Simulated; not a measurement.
# C (Fd-3m): C_i (10-fold void), q = +2, part 2 of 2

Wanted: the geometry of C_i (10-fold void) at charge +2 in C (Fd-3m), and the states that it brings. We take a cell of 128 host atoms with 1 C put in.

Plane-wave PAW DFT, PBEsol; relaxation and single points of a defect supercell at fixed charge in a uniform background.

So far. Step 2 (Geometry, PBEsol): Among the atoms that came to bonding distance: C56–C129 1.29 Å (from 1.78).

## (3) Levels and charges at this geometry

Level of this step: plane-wave PAW DFT, PBEsol; single point of a charged defect supercell on the structure relaxed with PBEsol.

The relaxed structure is kept and the sampling changed to a 2×2×2 shifted mesh. This run also reports how far each state near the gap is spread.

The sampling is now a 2×2×2 shifted mesh.

File qp2.point/input.yaml:

```yaml
crystal:
  checkpoint: "../qp2.relax.run"
  host: checkpoint
total_charge: 2
basis:
  ecutwfc: 420
  xc_grid: 2
hamiltonian:
  xc: pbesol
kpoints:
  mp_grid: { grid: [2, 2, 2], shift: [0.5, 0.5, 0.5] }
scf:
  occupations: { method: fermi_dirac, width: 0.01 }
  max_iter: 80
output:
  forces: true
  eigenvalues: true
  charged_corrections:
    epsilon: 5.87
    static_epsilon: 5.87
    defect_position: [0.1875, 0.6875, 0.6875]
  eigenstates: { localisation: true }
  populations: true
checkpoint:
  read: "../qp2.relax.run"
  write: "../qp2.point.run"
  compress: false
  write_wavefunctions: false
  write_every: 100000
```

Run with:

```console
> dft run input.yaml --threads 8 --pin off --max-ram 22609MiB --backend cpu --events-out ev --progress --plain --runs-dir out
```

Numbers of over 12 decimals in the logs are rounded to 6 here.

What it wrote:

```text
[...]
crystal.checkpoint: the structure is that of <dir>, a `relax` run, at its step 17: its result, under pbesol at a charge of 2 e; 129 atoms read, 0 with a starting moment; crystal.structure_sha256 for this input is
[...]
Crystal: 129 atoms, lattice volume = 718.125 Å³
Basis set: ecut = 420 eV, 14163 PW (Γ), exchange–correlation on 144×144×144 points (8 copies of the dense FFT grid, shifted against one another)
Bands: 386, of which v1, the nominal top of the filled ones, is band 257 counted from 1 (256 counted from 0)
Symmetry: 1 space group operations
[...]
k-points: 4 of 8 (time reversal used)
[...]
iter 1 solved again at ethr=1.43e-5 eV; its pass at ethr=3.10e-3 eV (dr2=7.33e-2 eV) is discarded
[...]
SCF iter   6: F=-31837.378145 eV  HF=-31837.378145 eV  |F-HF|=3.28e-9  |Δ(HF+E_count)|=   3.25e-8  Δρ=8.88e-7  dr2=6.56e-9  ethr=1.95e-11  ⟨swp⟩=10.0  Hψ=6625  notcnv=0
SCF 1 converged in 6 iterations: F = -31837.378145 eV  dr2 = 6.56e-9
[...]
SCF converged after 6 iterations
Free energy (F): -31837.378145 eV
[...]
Internal energy: -31837.378145 eV  (E = F + TS)
E sigma→0 (E₀):  -31837.378145 eV
Fermi energy:    13.636854 eV
[...]
--- Forces (eV/Å), atoms counted from 1 ---
  atom   1  C      0.03613532     0.03520144     0.03743350
  atom   2  C     -0.03249483    -0.01864935    -0.02089495
  [... 21 atoms left out ...]
  atom  24  C     -0.05268784     0.02462719     0.00023348
  [... 5 atoms left out ...]
  atom  30  C     -0.03517941    -0.00678061    -0.03875580
  atom  31  C     -0.00447448    -0.02901082     0.02857037
  atom  32  C     -0.06103824     0.03927052    -0.16689558
  [... 21 atoms left out ...]
  atom  54  C     -0.00270347     0.02351848    -0.05202947
  atom  55  C     -0.10115972    -0.28998352    -0.10032020
  [... 5 atoms left out ...]
  atom  61  C      0.03190711    -0.02504267    -0.00745101
  atom  62  C     -0.16118978     0.03681528    -0.05569801
  atom  63  C      0.23732002     0.05141773     0.24357647
  [... 65 atoms left out ...]
  atom 129  C     -0.15178396     0.41286161    -0.15881910
  max |Σ_I F_I| component: 8.05e-6 eV/Å
--- Charged-cell corrections in eV (Makov–Payne, q = +2.000 e, ε = 5.870) ---
[...]
E_corr1          = +1.582401  (monopole, q²α_M/2εL)
[...]
--- Band table (eV) ---
[...]
[... further k-points left out ...]
--- Löwdin populations: 129 sites ---
  site symbol       q [e]
     0      C      3.9770
     1      C      3.9763
  [... 21 atoms left out ...]
    23      C      3.9543
  [... 5 atoms left out ...]
    29      C      3.9794
    30      C      3.9856
    31      C      3.9543
  [... 21 atoms left out ...]
    53      C      3.9543
    54      C      3.9611
  [... 5 atoms left out ...]
    60      C      3.9856
    61      C      3.9543
    62      C      3.9632
  [... 65 atoms left out ...]
   128      C      3.7318
  spilling = 0.003336 (of n_electrons = 514.000000)
```

The job ended after 62 s (8 threads of Arm Neoverse V2, shared host; peak memory 5.3 GiB; 8 min of CPU time).

Under PBEsol at a 2×2×2 shifted mesh the largest force component on this structure is 0.46 eV/Å, so it isn't at rest in these settings.

States next to the filling edge at the first k-point, on the run's own zero (eigenstates.tsv). The participation number counts the atoms that a state is spread over, of 129; bands count from 0.

```csv
spin,band,energy (eV),occupation,participation,largest share on,share
both,251,12.153,2.00,118.5,C108,0.02
both,252,12.323,2.00,117.9,C108,0.01
both,253,12.396,2.00,122.6,C123,0.01
both,254,12.851,2.00,114.1,C56,0.02
both,255,13.296,2.00,90.8,C129,0.06
both,256,13.401,2.00,120.7,C56,0.02
both,257,13.945,0.00,5.1,C56,0.43
both,258,13.974,0.00,5.6,C129,0.41
both,259,17.821,0.00,55.5,C56,0.06
both,260,17.921,0.00,79.5,C55,0.04
both,261,18.185,0.00,120.1,C55,0.01
```

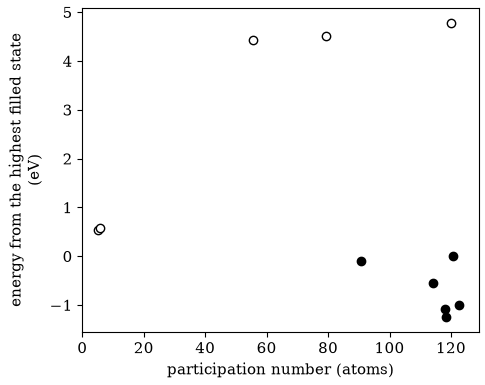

States next to the filling edge at the first k-point: energy against spread. Filled marks are occupied, open marks empty.

Under PBEsol at the first k-point of a 2×2×2 shifted mesh, the highest filled state is spread over 121 of 129 atoms, and the lowest empty one, 0.54 eV above it, is spread over 5 of 129 atoms.

Valence electrons by atom (Löwdin), nearest atoms first, with the excess over far atoms of the same element, which can also hold differences between inequivalent host sites (the log counts sites from 0):

```csv
atom,distance from the centre (Å),electrons,excess
C129,1.12,3.732,-0.243
C55,1.50,3.961,-0.014
C63,1.50,3.963,-0.012
C31,1.59,3.986,0.010
C61,1.60,3.986,0.010
C24,1.82,3.954,-0.021
C30,1.83,3.979,0.004
C32,1.83,3.954,-0.021
```

From the caveats of place-levels on the PBEsol run of this state at a 2×2×2 shifted mesh, each cut to its opening words:

- charge +2: it parts from the run that its charge is read beside by 2 carriers, of which the mean alone is read, by its potential at epsilon 5.87, taken for that of held [...]
- charge +2: a band-filling correction moves a carrier to the host's band edge, which changes its energy by -0.778 eV
- charge +2: the far atoms show a dipole or second moment of the defect's charge, for which the correction takes or leaves out 0.171 eV: further moments aren't read, and [...]
- charge +2: its displacements don't fall off away from the defect: farther atoms stand 0.012 Å off the host's places

## (4) What came out

```
charge                                                                 : +2
total moment                                                           : none, the run has no spin polarisation
energy gained in the first finished relaxation of this state as set up : 14.64 eV, from the start as set up
largest displacement from the places given at the start                : 1.12 Å
neighbours of C129                                                     : C 1.29, C 1.39, C 1.40, C 2.17, C 2.17, C 2.19, C 2.19, C 2.20, C 2.20 Å
highest filled state at the first k-point                              : spread over 121 of 129 atoms
lowest empty state at the first k-point                                : 0.54 eV above it, spread over 5 of 129 atoms
```

**Reading.** At charge +2 the cell relaxes by 14.64 eV from its start (a figure that depends in part on that start) in its first finished relaxation; after the last one (PBEsol) atoms stand up to 1.12 Å from the places given at the start; at the first k-point the highest filled state is spread over 121 of 129 atoms and the lowest empty one lies 0.54 eV above it. place-levels (PBEsol) holds charge +2 at 0 μB (lowest) and 2 μB (0.40 eV over the lowest), and puts (+2/+1) at 0.00 eV (with band filling) above the valence top, with a gap of 4.02 eV. The energy fell by 14.635 eV from the randomly displaced start; against the sites as typed, C129 ends farthest off, by 1.12 Å, once the mean shift is taken out. C129 ends 1.12 Å from where it was put, so the defect's name tells the start alone. Against a neutral run at the same places, place-levels reads the difference in charge as narrow (1.09 Å where it is widest against the cell, wide from 1.42 Å); the carrier so read can be that of either run. Under PBEsol at a 2×2×2 shifted mesh, the place-levels run that reads this state adds a band-filling term of -0.78 eV, which it does where it finds carriers beyond a band edge of the host. What this leaves open: PBEsol makes the gap too small and tends to spread out bound carriers; force components of up to 0.46 eV/Å remain in a run at the final settings.

[Logs are printed without paths, hosts, clocks, repeated set-up lines and the standing remarks that a program may print on its own settings, such as how far it seeks lower states.]

[Hosts, paths, dates, database ids (printed as entryN), source tags and the programs' standing remarks are cut or masked in the printed files.]

[A defect's name tells the site on which it was built; relaxed atoms can leave that site.]

[For some hosts the program warned that the k-mesh of the response run may be too coarse for force constants and the static dielectric constant; such warnings are not shown here.]
